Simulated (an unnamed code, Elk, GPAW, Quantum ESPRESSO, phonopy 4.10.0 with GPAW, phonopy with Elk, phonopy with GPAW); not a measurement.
# BiPd (Sobolevskite): modes at Γ in several programs

Aim: the zone-centre modes of BiPd (Sobolevskite) from the forces on displaced atoms, in more than one program.

Calculated with GPAW 26.7.0; DFT LDA, scalar-relativistic, plane waves, GPAW PAW setups (first level).

## 1. The starting structure

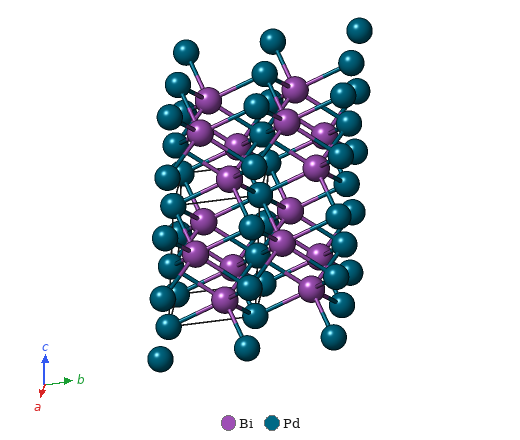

Start, viewed slightly off an axis; bismuth purple, palladium blue. 2×2×2 cells are drawn. Bonds to atoms that aren't drawn are left out. Some periodic images of atoms are drawn too.

As a file:

```cif
data_structure
_symmetry_space_group_name_H-M 'P6_3/mmc'
_symmetry_Int_Tables_number 194
_cell_length_a 4.2300
_cell_length_b 4.2300
_cell_length_c 5.6900
_cell_angle_alpha 90.000
_cell_angle_beta 90.000
_cell_angle_gamma 120.000
_cell_volume 88.17
loop_
_atom_site_label
_atom_site_type_symbol
_atom_site_symmetry_multiplicity
_atom_site_Wyckoff_symbol
_atom_site_fract_x
_atom_site_fract_y
_atom_site_fract_z
_atom_site_occupancy
Bi1 Bi 2 c 0.33333 0.66667 0.25000 1
Pd1 Pd 2 a 0.00000 0.00000 0.00000 1
```

## 2. A first look

A cheap run with smearing and empty bands tells whether the crystal has a gap, which sets the smearing width and the k meshes later on.

This step: DFT LDA, scalar-relativistic, plane waves, PAW; PAW set soft_1 (unnamed code).

Contents of input.yaml:

```yaml
crystal:
  lattice:
    - [4.23, 0.0, 0.0]
    - [-2.115, 3.66328746, 0.0]
    - [0.0, 0.0, 5.69]
  atoms:
    - { symbol: Bi, position: [0.33333333, 0.66666667, 0.25] }
    - { symbol: Bi, position: [0.66666667, 0.33333333, 0.75] }
    - { symbol: Pd, position: [0.0, 0.0, 0.0] }
    - { symbol: Pd, position: [0.0, 0.0, 0.5] }
kpoints:
  mp_grid: { grid: [6, 6, 4] }
hamiltonian:
  xc: lda
  pseudopotentials: { kind: paw, paw: { folder: soft_1 }, xc_functional: pbe }
scf:
  occupations: { method: gaussian, width: 0.1 }
output:
  forces: true
  stress: true
  eigenvalues: true
```

Command:

```bash
> dft run input.yaml --threads 4 --pin off --max-ram 9216MiB --backend cpu --events-out ev --progress --plain --runs-dir out
```

Numbers of over 12 decimals in the logs are rounded to 6 here.

Log:

```text
Engine: dft, x86_64-unknown-linux-gnu
Pseudopotentials: kind: paw
Pseudopotential: Bi, paw, valence charge 15, recommended cutoff 420 eV (normal), soft_1/Bi.paw
Pseudopotential: Pd, paw, valence charge 18, recommended cutoff 420 eV (normal), soft_1/Pd.paw
Functional definition: SPW92
  exchange = slater_x
  correlation = pw_c
Crystal: 4 atoms, lattice volume = 88.171 Å³
Basis set: ecut = 420 eV, 1705 PW (Γ)
Bands: 40, of which v1, the nominal top of the filled ones, is band 33 counted from 1 (32 counted from 0)
Symmetry: 24 space group operations
Space group: P63/mmc (ITA 194), of the structure as read, at distance tolerance 4.5e-5 Å
k-points: 21 of 144
Non-local potential: Bi, projectors of the file, l = 0: 2, l = 1: 2, l = 2: 2, l = 3: 1
Non-local potential: Pd, projectors of the file, l = 0: 2, l = 1: 2, l = 2: 2, l = 3: 1
[...]
Σ components = -37866.247651   (vs F -37866.247651, Δ=0.00e0)
--- Forces (eV/Å), atoms counted from 1 ---
  atom   1  Bi     0.00000000    -0.00000000    -0.00000000
  atom   2  Bi    -0.00000000     0.00000000     0.00000000
  atom   3  Pd     0.00000000     0.00000000     0.00000000
  atom   4  Pd     0.00000000     0.00000000     0.00000000
  max |Σ_I F_I| component: 5.78e-19 eV/Å
--- Stress (GPa, compression-positive) ---
       -1.987231       0.000000       0.000000
        0.000000      -1.987231      -0.000000
        0.000000      -0.000000      -3.262506
  P = ⅓ Tr σ = -2.4123 GPa (-24.123 kbar)
--- Band table (eV; the first three rows and the last of 21) ---
  k-point 0: bands = [... 29 lower, 12.6347, 14.7236, 15.5773, 15.5773, 17.6715, 17.7444, 17.8725, 17.8725, ... 3 higher]
  k-point 1: bands = [... 29 lower, 12.3024, 14.0807, 15.6437, 16.1429, 16.1429, 17.6989, 17.6989, 18.4296, ... 3 higher]
  k-point 2: bands = [... 29 lower, 11.8008, 13.8206, 13.8206, 17.0930, 17.0930, 17.0930, 17.0930, 19.9231, ... 3 higher]
  k-point 20: bands = [... 29 lower, 11.8623, 12.5608, 12.5608, 13.1353, 13.1353, 18.7265, 18.7265, 20.9282, ... 3 higher]
[key lines of the parts left out:]
SCF converged after 9 iterations
Free energy (F): -37866.247651 eV
Fermi energy:    14.599064 eV
```

Run time: 0.92 s. Hardware: 4 threads of Intel Xeon 6975P-C (Granite Rapids), shared host; peak memory 0.4 GiB.

Numbers from this step:

- pressure: -2.412 GPa
- volume per atom: 22.04 Å³
- gap on the k-mesh: 0 eV

No gap opens on this mesh, so smearing is kept; the start stands at -2.4 GPa.

## 3. Relaxing the cell, Quantum ESPRESSO LDA

A level has its own equilibrium cell, which is sought here; levels that aren't relaxed below take the first one's cell. Plane waves with PseudoDojo NC potentials: the basis doesn't move with the atoms and converges with the cutoff.

This step: DFT LDA, scalar-relativistic, plane waves, PseudoDojo norm-conserving pseudopotentials (Quantum ESPRESSO 7.5).

Contents of relax.py:

```python
import os
import numpy as np
from ase.io import read, write
from ase.calculators.espresso import Espresso, EspressoProfile
from ase.constraints import FixSymmetry
from ase.optimize import BFGS
from ase.filters import FrechetCellFilter

def calculator(label):
    return Espresso(profile=EspressoProfile(command='mpirun -n 4 pw.x -nk 4', pseudo_dir=os.path.abspath('pseudo')), directory=label,
                    pseudopotentials={'Bi': 'Bi.upf', 'Pd': 'Pd.upf'}, kpts=(12, 12, 8),
                    input_data=dict(ecutwfc=86.0, ecutrho=344.0, occupations='smearing', smearing='fd', degauss=0.00735, conv_thr=1e-10,
                                    mixing_beta=0.7, electron_maxstep=200, tprnfor=True, tstress=True))

atoms = read('POSCAR')
atoms.set_constraint(FixSymmetry(atoms, symprec=1e-3))
atoms.calc = calculator('relax')
opt = BFGS(FrechetCellFilter(atoms), trajectory='relax.traj')
if not opt.run(fmax=0.002, steps=80):
    raise RuntimeError('relaxation not converged')
print('cell', atoms.cell.cellpar().round(4), 'volume per atom', round(atoms.get_volume() / len(atoms), 4))
```

Contents of POSCAR:

```
Bi Pd
 1.0000000000000000
     4.2300000000000004    0.0000000000000000    0.0000000000000000
    -2.1150000000000002    3.6632874599999998    0.0000000000000000
     0.0000000000000000    0.0000000000000000    5.6900000000000004
 Bi  Pd 
   2   2
Direct
  0.3333333300000000  0.6666666700000001  0.2500000000000000
  0.6666666700000001  0.3333333300000000  0.7499999999999999
  0.0000000000000000  0.0000000000000000  0.0000000000000000
  0.0000000000000000  0.0000000000000000  0.5000000000000000
```

Command:

```bash
> python relax.py
```

Log:

```text

```

The run was cut off at its time limit.

The time allotted to this level ran out, so this level gives no phonons.

## 4. Displaced cells, GPAW LDA

At the zone centre all cells move alike, so single atoms of the unit cell are moved, by 0.01 Å along the few directions that symmetry leaves unlike. Plane waves don't move with the atoms and converge with the cutoff; the PAW setups add fixed atomic parts. No relaxation ended before, so this is the starting cell.

This step: DFT LDA, scalar-relativistic, plane waves, GPAW PAW setups (GPAW 26.7.0).

Contents of forces.py:

```python
import os
import numpy as np
from ase.io import read, write
from gpaw import GPAW, PW, FermiDirac
from glob import glob
from ase.parallel import parprint, world

def calculator(label):
    return GPAW(mode=PW(500), xc='LDA', kpts={'size': (12, 12, 8), 'gamma': True}, occupations=FermiDirac(0.1),
                convergence={'forces': 1e-4, 'density': 1e-7}, maxiter=200, txt=label + '.txt')

forces = []
for name in sorted(glob('POSCAR-*')):
    atoms = read(name, format='vasp')
    atoms.calc = calculator(name.replace('POSCAR', 'disp'))
    forces.append(atoms.get_forces())
    parprint(name, 'energy', round(atoms.get_potential_energy(), 6), 'eV  largest force', round(float(abs(forces[-1]).max()), 5), 'eV/A', flush=True)
if world.rank == 0:
    np.save('forces.npy', np.array(forces))
```

POSCAR is that of step 3.

Contents of displace.py:

```python
import phonopy
from phonopy.interface.calculator import read_crystal_structure, write_supercells_with_displacements

cell, info = read_crystal_structure('POSCAR', interface_mode='vasp')
ph = phonopy.Phonopy(cell, supercell_matrix=[1, 1, 1], primitive_matrix='P')
ph.generate_displacements(distance=0.01)
write_supercells_with_displacements('vasp', ph.supercell, ph.supercells_with_displacements)
ph.save('phonopy_disp.yaml')
print(len(ph.supercells_with_displacements), 'displaced supercells of', len(ph.supercell), 'atoms')
```

Command:

```bash
> python displace.py
> mpirun -n 4 gpaw python forces.py
```

Log:

```text
POSCAR-001 energy -22.581355 eV  largest force 0.03912 eV/A
POSCAR-002 energy -22.581311 eV  largest force 0.05676 eV/A
```

Worked out from the results:

```
net force left over, by displaced cell : 0, 0 eV/Å
```

The largest force components lie between 0.039 and 0.057 eV/Å.

## 5. Force constants by phonopy, GPAW LDA

Forces over shifts give the constants, symmetry fills in the rest, and the drift of the forces is removed so that the acoustic modes vanish at Γ.

Contents of phonons.py:

```python
import numpy as np
import phonopy

ph = phonopy.load('phonopy_disp.yaml', produce_fc=False, is_nac=False)
f = np.load('forces.npy')
ph.forces = f - f.mean(axis=1, keepdims=True)
ph.produce_force_constants()
ph.symmetrize_force_constants()
ph.run_qpoints([[0, 0, 0]])
print('THz', np.round(ph.qpoints.frequencies[0], 3))
ph.set_irreps([0, 0, 0], degeneracy_tolerance=0.05)
ph.show_irreps()
```

Command:

```bash
> python phonons.py
```

Log:

```text
THz [-0.     0.     0.     2.671  2.671  2.691  2.691  2.885  3.022  4.118
  4.118  5.142]

-------------------------------
  Irreducible representations
-------------------------------
q-point: [0. 0. 0.]
Point group: 6/mmm
Point group at q-point: 6/mmm

Original rotation matrices:

     1         2         3         4         5         6
 --------  --------  --------  --------  --------  --------
  1  0  0  -1  0  0   1 -1  0  -1  1  0   0 -1  0   0  1  0
  0  1  0   0 -1  0   1  0  0  -1  0  0   1 -1  0  -1  1  0
  0  0  1   0  0 -1   0  0  1   0  0 -1   0  0  1   0  0 -1

     7         8         9        10        11        12
 --------  --------  --------  --------  --------  --------
 -1  0  0   1  0  0  -1  1  0   1 -1  0   0  1  0   0 -1  0
  0 -1  0   0  1  0  -1  0  0   1  0  0  -1  1  0   1 -1  0
  0  0  1   0  0 -1   0  0  1   0  0 -1   0  0  1   0  0 -1

    13        14        15        16        17        18
 --------  --------  --------  --------  --------  --------
  0 -1  0   0  1  0  -1  0  0   1  0  0  -1  1  0   1 -1  0
 -1  0  0   1  0  0  -1  1  0   1 -1  0   0  1  0   0 -1  0
  0  0 -1   0  0  1   0  0 -1   0  0  1   0  0 -1   0  0  1

    19        20        21        22        23        24
 --------  --------  --------  --------  --------  --------
  0  1  0   0 -1  0   1  0  0  -1  0  0   1 -1  0  -1  1  0
  1  0  0  -1  0  0   1 -1  0  -1  1  0   0 -1  0   0  1  0
  0  0 -1   0  0  1   0  0 -1   0  0  1   0  0 -1   0  0  1

Transformation matrix:

 1.000  0.000  0.000
 0.000  1.000  0.000
 0.000  0.000  1.000

Rotation matrices after transformation matrix:

     E         i        C6        S3        C3        S6
 --------  --------  --------  --------  --------  --------
  1  0  0  -1  0  0   1 -1  0  -1  1  0   0 -1  0   0  1  0
  0  1  0   0 -1  0   1  0  0  -1  0  0   1 -1  0  -1  1  0
  0  0  1   0  0 -1   0  0  1   0  0 -1   0  0  1   0  0 -1

    C2        sgh       C3        S6        C6        S3
 --------  --------  --------  --------  --------  --------
 -1  0  0   1  0  0  -1  1  0   1 -1  0   0  1  0   0 -1  0
  0 -1  0   0  1  0  -1  0  0   1  0  0  -1  1  0   1 -1  0
  0  0  1   0  0 -1   0  0  1   0  0 -1   0  0  1   0  0 -1

   C2''       sgv       C2'       sgd      C2''       sgv
 --------  --------  --------  --------  --------  --------
  0 -1  0   0  1  0  -1  0  0   1  0  0  -1  1  0   1 -1  0
 -1  0  0   1  0  0  -1  1  0   1 -1  0   0  1  0   0 -1  0
  0  0 -1   0  0  1   0  0 -1   0  0  1   0  0 -1   0  0  1

    C2'       sgd      C2''       sgv       C2'       sgd
 --------  --------  --------  --------  --------  --------
  0  1  0   0 -1  0   1  0  0  -1  0  0   1 -1  0  -1  1  0
  1  0  0  -1  0  0   1 -1  0  -1  1  0   0 -1  0   0  1  0
  0  0 -1   0  0  1   0  0 -1   0  0  1   0  0 -1   0  0  1

Character table:

  1 (  -0.000): Not found. Try adjusting tolerance value in IRREPS.
    ( 3,   0.0) ( 3, 180.0) ( 2,   0.0) ( 2, 180.0) ( 0,   0.0) ( 0,   0.0)
    ( 1, 180.0) ( 1,   0.0) ( 0,   0.0) ( 0,   0.0) ( 2,   0.0) ( 2, 180.0)
    ( 1, 180.0) ( 1,   0.0) ( 1, 180.0) ( 1,   0.0) ( 1, 180.0) ( 1,   0.0)
    ( 1, 180.0) ( 1,   0.0) ( 1, 180.0) ( 1,   0.0) ( 1, 180.0) ( 1,   0.0)

  4 (   2.671): Not found. Try adjusting tolerance value in IRREPS.
    ( 4,   0.0) ( 0,   0.0) ( 2, 180.0) ( 0,   0.0) ( 2, 180.0) ( 0,   0.0)
    ( 4,   0.0) ( 0,   0.0) ( 2, 180.0) ( 0,   0.0) ( 2, 180.0) ( 0,   0.0)
    ( 0,   0.0) ( 0,   0.0) ( 0,   0.0) ( 0,   0.0) ( 0,   0.0) ( 0,   0.0)
    ( 0,   0.0) ( 0,   0.0) ( 0,   0.0) ( 0,   0.0) ( 0,   0.0) ( 0,   0.0)

  8 (   2.885): B1g
    ( 1,   0.0) ( 1,   0.0) ( 1, 180.0) ( 1, 180.0) ( 1,   0.0) ( 1,   0.0)
    ( 1, 180.0) ( 1, 180.0) ( 1,   0.0) ( 1,   0.0) ( 1, 180.0) ( 1, 180.0)
    ( 1, 180.0) ( 1, 180.0) ( 1,   0.0) ( 1,   0.0) ( 1, 180.0) ( 1, 180.0)
    ( 1,   0.0) ( 1,   0.0) ( 1, 180.0) ( 1, 180.0) ( 1,   0.0) ( 1,   0.0)

  9 (   3.022): A2u
    ( 1,   0.0) ( 1, 180.0) ( 1,   0.0) ( 1, 180.0) ( 1,   0.0) ( 1, 180.0)
    ( 1,   0.0) ( 1, 180.0) ( 1,   0.0) ( 1, 180.0) ( 1,   0.0) ( 1, 180.0)
    ( 1, 180.0) ( 1,   0.0) ( 1, 180.0) ( 1,   0.0) ( 1, 180.0) ( 1,   0.0)
    ( 1, 180.0) ( 1,   0.0) ( 1, 180.0) ( 1,   0.0) ( 1, 180.0) ( 1,   0.0)

 10 (   4.118): E1u
    ( 2,   0.0) ( 2, 180.0) ( 1,   0.0) ( 1, 180.0) ( 1, 180.0) ( 1,   0.0)
    ( 2, 180.0) ( 2,   0.0) ( 1, 180.0) ( 1,   0.0) ( 1,   0.0) ( 1, 180.0)
    ( 0,   0.0) ( 0,   0.0) ( 0,   0.0) ( 0,   0.0) ( 0,   0.0) ( 0,   0.0)
    ( 0,   0.0) ( 0,   0.0) ( 0,   0.0) ( 0,   0.0) ( 0,   0.0) ( 0,   0.0)

 12 (   5.142): B2u
    ( 1,   0.0) ( 1, 180.0) ( 1, 180.0) ( 1,   0.0) ( 1,   0.0) ( 1, 180.0)
    ( 1, 180.0) ( 1,   0.0) ( 1,   0.0) ( 1, 180.0) ( 1, 180.0) ( 1,   0.0)
    ( 1,   0.0) ( 1, 180.0) ( 1, 180.0) ( 1,   0.0) ( 1,   0.0) ( 1, 180.0)
    ( 1, 180.0) ( 1,   0.0) ( 1,   0.0) ( 1, 180.0) ( 1, 180.0) ( 1,   0.0)
```

Numbers from this step:

```yaml
highest_optical_zone_centre_mode_no_lo_to_term: 171.5 cm⁻¹
lowest_optical_zone_centre_mode: 89.09 cm⁻¹
```

No LO-TO term; unit eigenvectors of the mass-weighted matrix. The modes at Γ (shares of kinetic energy by element, %):

```csv
mode,frequency (cm⁻¹),Bi %,Pd %
1,0.0,66,34
2,0.0,66,34
3,0.0,66,34
4,89.1,100,0
5,89.1,100,0
6,89.8,0,100
7,89.8,0,100
8,96.2,100,0
9,100.8,34,66
10,137.3,34,66
11,137.3,34,66
12,171.5,0,100
```

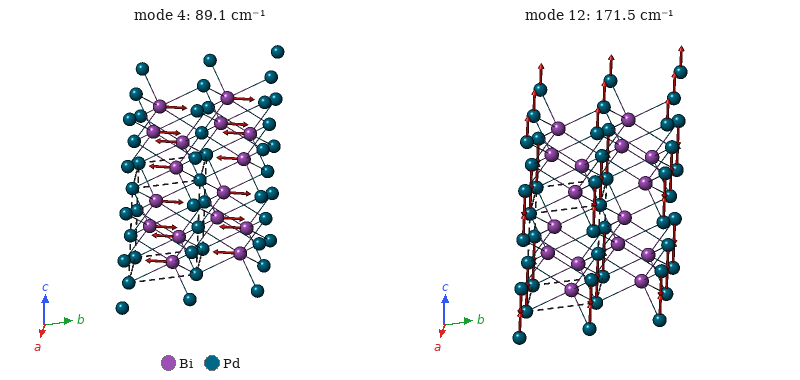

Displacement patterns of modes 4 and 12 at Γ; arrows are exaggerated. Bonds to atoms that aren't drawn are left out. 2×2×2 cells are drawn. Some periodic images of atoms are drawn too.

The lowest optical mode at Γ lies at 89 cm⁻¹.

## 6. Displaced cells, Elk LDA

An all-electron basis needs no pseudopotential; its forces carry a basis error. Each shift is made both ways, which removes forces left at rest. No relaxation ended before, so this is the starting cell.

This step: DFT LDA, all-electron LAPW, scalar-relativistic valence (Elk 11.2.3 (patched)).

Contents of forces.py:

```python
import os
import numpy as np
from ase.io import read, write
from ase.calculators.elk import ELK, ElkProfile
from glob import glob

def calculator(label):
    return ELK(profile=ElkProfile(command='elk', sppath=os.path.abspath('species') + '/'), directory=label, tasks=[0], xctype=3, ngridk=np.array((12, 12, 8)),
               rgkmax=7.0, gmaxvr=14.0, lmaxo=8, lmaxapw=10, stype=3, swidth=0.00367, epspot=1e-8, epsengy=1e-6, maxscl=200, mixtype=3, nempty=6)

forces = []
for name in sorted(glob('POSCAR-*')):
    atoms = read(name, format='vasp')
    atoms.calc = calculator(name.replace('POSCAR', 'disp'))
    forces.append(atoms.get_forces())
    print(name, 'energy', round(atoms.get_potential_energy(), 6), 'eV  largest force', round(float(abs(forces[-1]).max()), 5), 'eV/A', flush=True)
np.save('forces.npy', np.array(forces))
```

POSCAR is that of step 4.

Edit displace.py of step 4 so:

```diff
@@ -5,3 +5,3 @@
 ph = phonopy.Phonopy(cell, supercell_matrix=[1, 1, 1], primitive_matrix='P')
-ph.generate_displacements(distance=0.01)
+ph.generate_displacements(distance=0.03, is_plusminus=True)
 write_supercells_with_displacements('vasp', ph.supercell, ph.supercells_with_displacements)
```

Command:

```bash
> python displace.py
> OMP_NUM_THREADS=4 python forces.py
```

Log:

```text
POSCAR-001 energy -1448319.958073 eV  largest force 0.12456 eV/A
POSCAR-002 energy -1448319.958072 eV  largest force 0.12564 eV/A
POSCAR-003 energy -1448319.957722 eV  largest force 0.17368 eV/A
POSCAR-004 energy -1448319.957682 eV  largest force 0.17662 eV/A
```

Numbers from this step:

- net force left over, by displaced cell: 0, 0, 0, 0 eV/Å

The largest force components lie between 0.12 and 0.18 eV/Å.

[end of part 1 of 2]

[Host names and launcher messages were left out of these logs when they were recorded.]

[Logs are printed without paths, hosts, clocks, repeated set-up lines and the standing remarks that a program may print on its own settings, such as how far it seeks lower states.]

[Hosts, paths, dates, database ids (printed as entryN), source tags and the programs' standing remarks are cut or masked in the printed files.]
